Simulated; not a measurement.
# SiO₂: zone-centre modes as displacements

Quartz (SiO₂), trigonal, space group P3₁21 (No. 152); a = 5.022 Å and c = 5.510 Å. The arrows show how the atoms move in one of the vibrations at the zone centre; half a period later all arrows turn round. Modes computed with PBE by linear response (a plane-wave cutoff of 420 eV and 6 × 6 × 4 k-points), at the computed lattice constants.

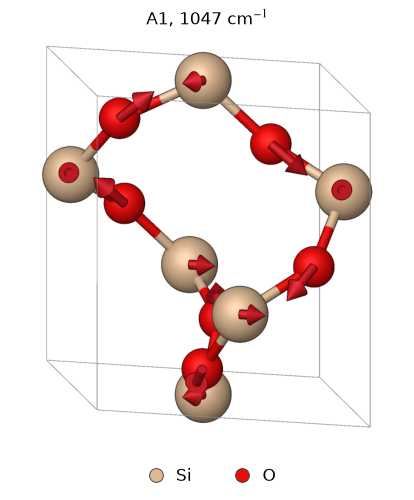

The A1 mode at 1047 cm⁻¹: O has 78 % of the kinetic energy. It absorbs no infrared light.

The run (DFPT phonons, PBE, SiO2, 9 atoms, k-mesh 6×6×4, cutoff 420 eV) took 55 s on 4 threads of Intel Xeon Platinum 8488C (Sapphire Rapids), shared host.
